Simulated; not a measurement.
## Al₂₃VN₂₄: field-gradient calculation (part 1 of 4)

Al₂₃VN₂₄ (defect cell, 48 atoms in the cell), computed with DFT, PBE, plane waves, PAW, spin-polarised.

The structure derives from an entry of the Crystallography Open Database. Figures and captions count atoms from 1; the log counts them from 0 in places.

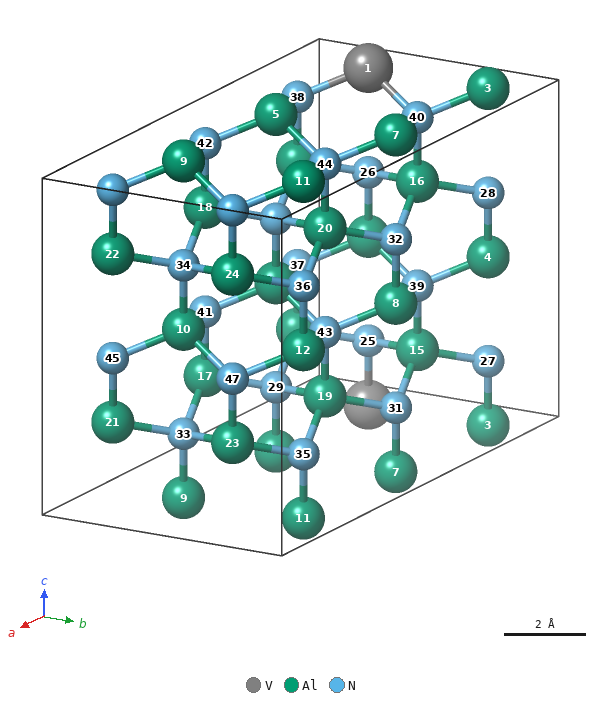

*The structure as given in the input (ball-and-stick view of the cell of the calculation, seen at an oblique angle; atoms are numbered from 1 in the order of the input).*

Near neighbours in the crystal (not all of them lie inside the picture): V has 4 N at 1.89 Å; Al has 4 N at 1.89 Å; N has 3 Al at 1.89 Å and 1 V at 1.89 Å; N has 4 Al at 1.89 Å.

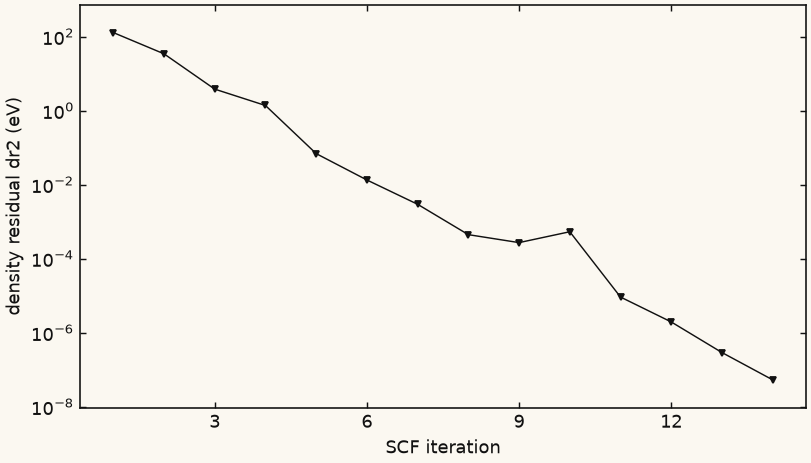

*Convergence of the self-consistent field: density residual dr2 against the SCF iteration.*

The residual falls almost steadily, with no more than small rises.

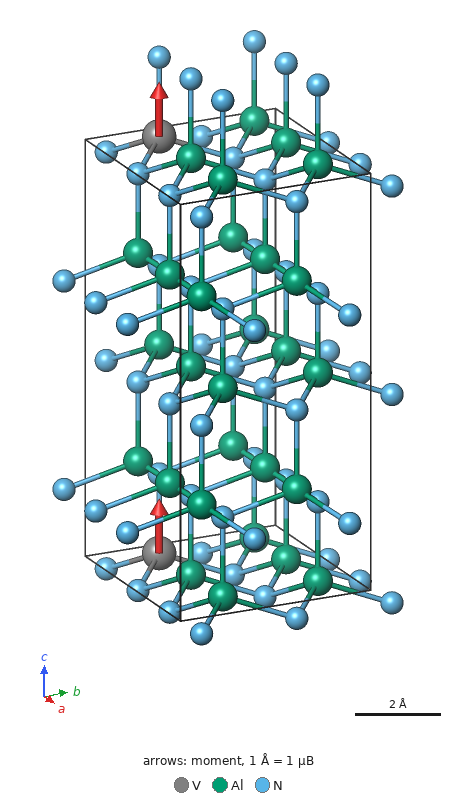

*Magnetic moments of the sites as red arrows (ball-and-stick view of the cell of the calculation, seen slightly off an axis; bonded neighbours outside the cell are drawn too); small moments hardly show. The run is collinear, so the axis drawn is arbitrary.*

Site moments: V1 (1.31 μB). They are counted near the atoms and needn't add up to the moment of the cell. Atoms are counted from 1 in the order of the input.

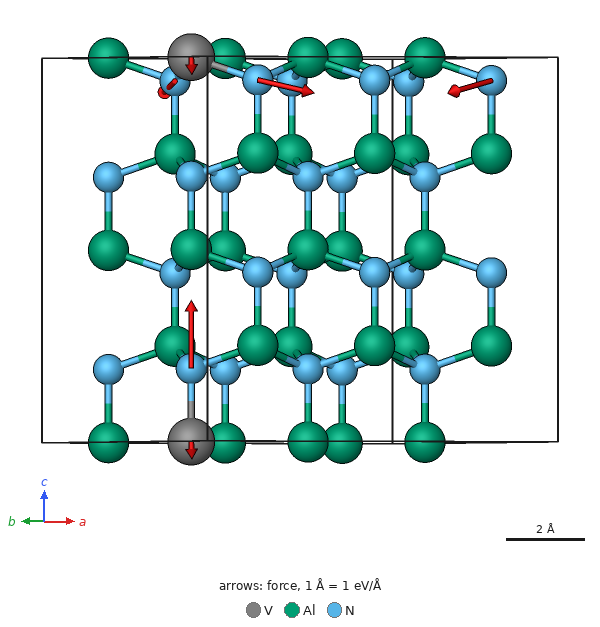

*Forces on the atoms as red arrows (ball-and-stick view of the cell of the calculation, seen at an oblique angle); the smallest are left out.*

The largest act on N25 (1.79 eV/Å); N46 (1.62 eV/Å); N38, N40 (1.58 eV/Å). Atoms are counted from 1 in the order of the input and aren't labelled in the picture. The geometry is not a stationary point of this energy.

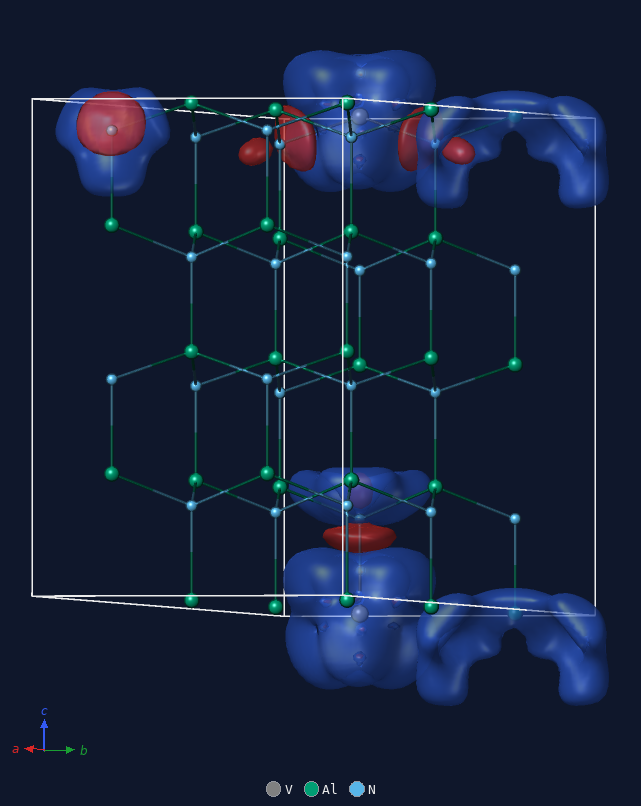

*Isosurfaces of the spin density at +0.006 (blue) and −0.006 e/Å³ (red), seen at an oblique angle. Sticks mark near contacts. The outline is the calculation cell.*

The spin density sits on V: +1.3 μB in one cell of 48 atoms: a single local moment. The cell of the calculation (48 atoms) carries 2.0 μB net. The fields are those of the smooth PAW valence density.

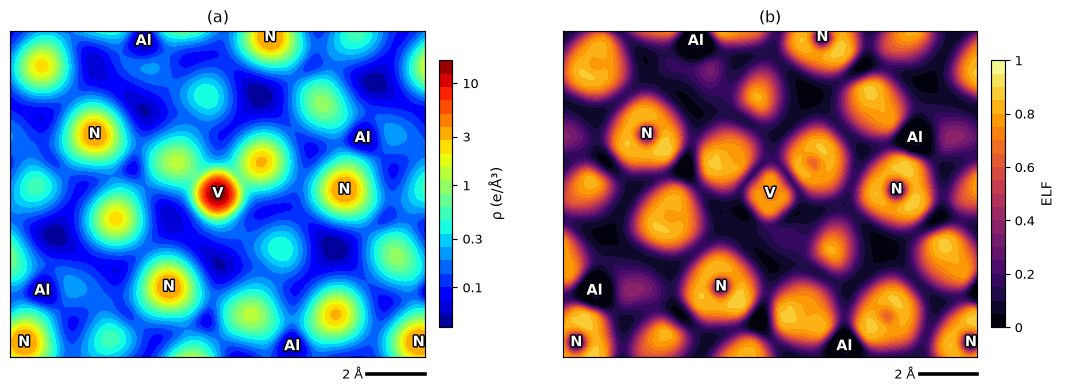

*(a) valence charge density (pseudo); (b) electron localisation function on the (111) plane of the calculation cell.*

The section cuts through V, Al and N sites. Al–N (1.89 Å): the density is about 0.68 e/Å³ at the midpoint; the ELF peaks at about 0.90 between the atoms, which marks a polar covalent bond. Away from the nuclei the density in this plane falls to 0.04 e/Å³ at its lowest. The strong features right at V lie inside the PAW spheres (semicore, d or f shells) and say nothing about bonding.

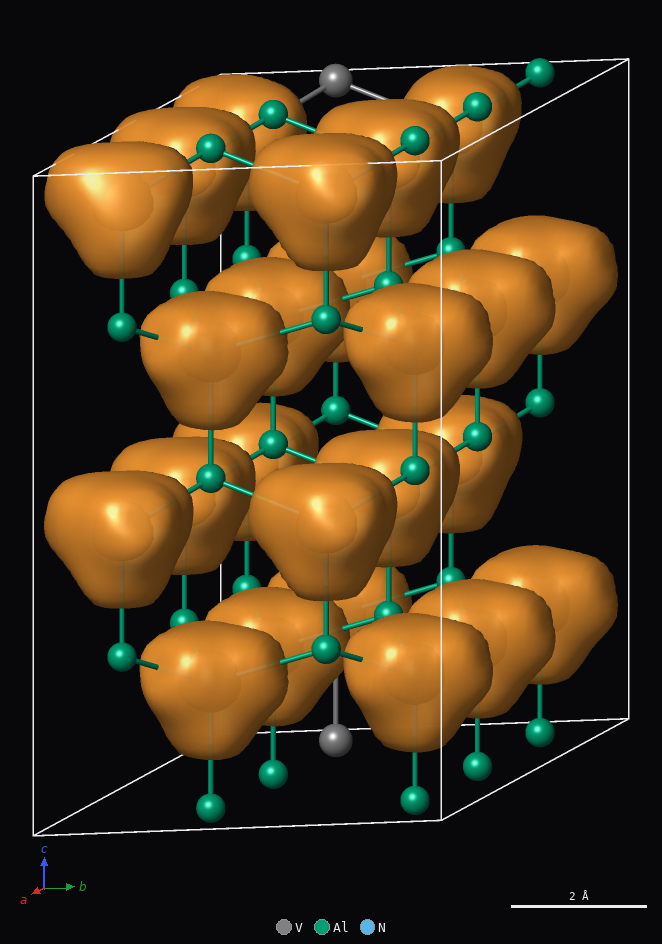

*Isosurface of the ELF at 0.7 (orange), seen slightly off an axis. Core shells and regions of very low density are left out. Sticks mark near contacts. The outline is the calculation cell.*

Values along the shortest contacts: V–N (1.89 Å): the ELF is about 0.30 at the midpoint.

The input and output of the run follow.

## Input
```yaml
crystal:
  lattice:
    - [9.339, 0.0, 0.0]
    - [-3.113, 5.391874164, 0.0]
    - [0.0, 0.0, 9.962]
  atoms:
    - { symbol: V, position: [0.1111111111, 0.3333333334, 0.0], spin: 2.0 }
    - { symbol: Al, position: [0.1111111111, 0.3333333334, 0.5] }
    - { symbol: Al, position: [0.1111111111, 0.8333333334, 0.0] }
    - { symbol: Al, position: [0.1111111111, 0.8333333334, 0.5] }
    - { symbol: Al, position: [0.4444444444, 0.3333333334, 0.0] }
    - { symbol: Al, position: [0.4444444444, 0.3333333334, 0.5] }
    - { symbol: Al, position: [0.4444444444, 0.8333333334, 0.0] }
    - { symbol: Al, position: [0.4444444444, 0.8333333334, 0.5] }
    - { symbol: Al, position: [0.7777777778, 0.3333333334, 0.0] }
    - { symbol: Al, position: [0.7777777778, 0.3333333334, 0.5] }
    - { symbol: Al, position: [0.7777777778, 0.8333333334, 0.0] }
    - { symbol: Al, position: [0.7777777778, 0.8333333334, 0.5] }
    - { symbol: Al, position: [0.2222222222, 0.1666666666, 0.25] }
    - { symbol: Al, position: [0.2222222222, 0.1666666666, 0.75] }
    - { symbol: Al, position: [0.2222222222, 0.6666666666, 0.25] }
    - { symbol: Al, position: [0.2222222222, 0.6666666666, 0.75] }
    - { symbol: Al, position: [0.5555555556, 0.1666666666, 0.25] }
    - { symbol: Al, position: [0.5555555556, 0.1666666666, 0.75] }
    - { symbol: Al, position: [0.5555555556, 0.6666666666, 0.25] }
    - { symbol: Al, position: [0.5555555556, 0.6666666666, 0.75] }
    - { symbol: Al, position: [0.8888888889, 0.1666666666, 0.25] }
    - { symbol: Al, position: [0.8888888889, 0.1666666666, 0.75] }
    - { symbol: Al, position: [0.8888888889, 0.6666666666, 0.25] }
    - { symbol: Al, position: [0.8888888889, 0.6666666666, 0.75] }
    - { symbol: "N", position: [0.1111111111, 0.3333333334, 0.19] }
    - { symbol: "N", position: [0.1111111111, 0.3333333334, 0.69] }
    - { symbol: "N", position: [0.1111111111, 0.8333333334, 0.19] }
    - { symbol: "N", position: [0.1111111111, 0.8333333334, 0.69] }
    - { symbol: "N", position: [0.4444444444, 0.3333333334, 0.19] }
    - { symbol: "N", position: [0.4444444444, 0.3333333334, 0.69] }
    - { symbol: "N", position: [0.4444444444, 0.8333333334, 0.19] }
    - { symbol: "N", position: [0.4444444444, 0.8333333334, 0.69] }
    - { symbol: "N", position: [0.7777777778, 0.3333333334, 0.19] }
    - { symbol: "N", position: [0.7777777778, 0.3333333334, 0.69] }
    - { symbol: "N", position: [0.7777777778, 0.8333333334, 0.19] }
    - { symbol: "N", position: [0.7777777778, 0.8333333334, 0.69] }
    - { symbol: "N", position: [0.2222222222, 0.1666666666, 0.44] }
    - { symbol: "N", position: [0.2222222222, 0.1666666666, 0.94] }
    - { symbol: "N", position: [0.2222222222, 0.6666666666, 0.44] }
    - { symbol: "N", position: [0.2222222222, 0.6666666666, 0.94] }
    - { symbol: "N", position: [0.5555555556, 0.1666666666, 0.44] }
    - { symbol: "N", position: [0.5555555556, 0.1666666666, 0.94] }
    - { symbol: "N", position: [0.5555555556, 0.6666666666, 0.44] }
    - { symbol: "N", position: [0.5555555556, 0.6666666666, 0.94] }
    - { symbol: "N", position: [0.8888888889, 0.1666666666, 0.44] }
    - { symbol: "N", position: [0.8888888889, 0.1666666666, 0.94] }
    - { symbol: "N", position: [0.8888888889, 0.6666666666, 0.44] }
    - { symbol: "N", position: [0.8888888889, 0.6666666666, 0.94] }
magnetization:
  spin_polarized: true
kpoints:
  mp_grid: { grid: [3, 4, 2] }
scf:
  occupations: { method: tetrahedron_uncorrected }
  n_extra_bands: 16
hamiltonian:
  xc: pbe
  pseudopotentials: { kind: paw }
output:
  forces: true
  stress: true
  populations: true
  efg:
    quadrupole_moments_barn: { V: -0.052, Al: 0.1466, "N": 0.02044 }
    contact_densities: true
  write_density: true
  write_potential: true
  elf: true
  volumetric_format: npy
```

Run as:
```bash
dft run input.yaml --threads 4 --pin off --max-ram 8192MiB --backend cpu --events-out ev --progress --plain --runs-dir out
```

## Log
```
Warning: the band count 117 (scf.n_extra_bands) hosts the net moment |M| = 2.0000 μB (N_el = 202) but caps the reachable moment at 2·n_bands − N_el = 32.0000 μB, below the 150 bands that the automatic rule leaves for it — a moment growing past the seed, or the majority channel's smearing tail, pins there with fewer empty majority states than that count leaves; raise or omit scf.n_extra_bands unless the cap is intended
scf.n_extra_bands = 16 over 101 filled bands (N_el = 202.0): the run solves 117 bands
Engine: dft, x86_64-unknown-linux-gnu
Pseudopotentials: kind: paw
Pseudopotential: V, paw, valence charge 13, recommended cutoff 420 eV (normal), V.paw
Pseudopotential: Al, paw, valence charge 3, recommended cutoff 420 eV (normal), Al.paw
Pseudopotential: N, paw, valence charge 5, recommended cutoff 420 eV (normal), N.paw
Functional definition: PBE
  parameter kappa = 0.804
  parameter beta = 0.06672455060314922
  exchange = pbe_x(kappa = kappa, mu = beta*pi^2/3)
  correlation = pbe_c(beta = beta)
Crystal: 48 atoms, lattice volume = 501.634 Å³
Basis set: ecut = 420 eV, 9817 PW (Γ), exchange–correlation on 128×90×144 points (8 copies of the dense FFT grid, shifted against one another)
Bands: 117, of which v1, the nominal top of the filled ones, is band 101 counted from 1 (100 counted from 0)
Symmetry: 1 space group operations
Space group: P1 (ITA 1), of the structure as read, at distance tolerance 7.9e-5 Å
Magnetic group: BNS 1.1 (UNI 1), of the structure as read, at distance tolerance 7.9e-5 Å
k-points: 14 of 24 (time reversal used)
Non-local potential: V, projectors of the file, l = 0: 3, l = 1: 2, l = 2: 3, l = 3: 1
Non-local potential: Al, projectors of the file, l = 0: 2, l = 1: 2, l = 2: 1
Non-local potential: N, projectors of the file, l = 0: 2, l = 1: 2, l = 2: 1
PAW form: soft (Blöchl's): semilocal exchange-correlation on the pseudo side does not see the compensation charge
PAW one-centre angular grid: V, 590 points (default); XC on 64 Gauss nodes
PAW one-centre angular grid: Al, 110 points (default); XC on 64 Gauss nodes
PAW one-centre angular grid: N, 110 points (default); XC on 64 Gauss nodes
Initial density: superposition of atomic densities (chi_scale 0.1, normalization cell, long waves kept (reshape's long-wave potential 0.31 eV rms))
Starting moments: Σ|m| = 2 μB on 1 of 48 sites
Initial wavefunctions: pseudopotential atomic-orbital guess
Functional: x = pbe(κ = 0.804, μ = 0.2195149727645171), c = pbe(β = 0.06672455060314922)
```

The run behind this (48 atoms in its input) took 47 s on 4 threads of Intel Xeon 6975P-C (Granite Rapids), with a peak memory of 2.1 GiB. The machine was shared, so the time is rough. The program was a development build.
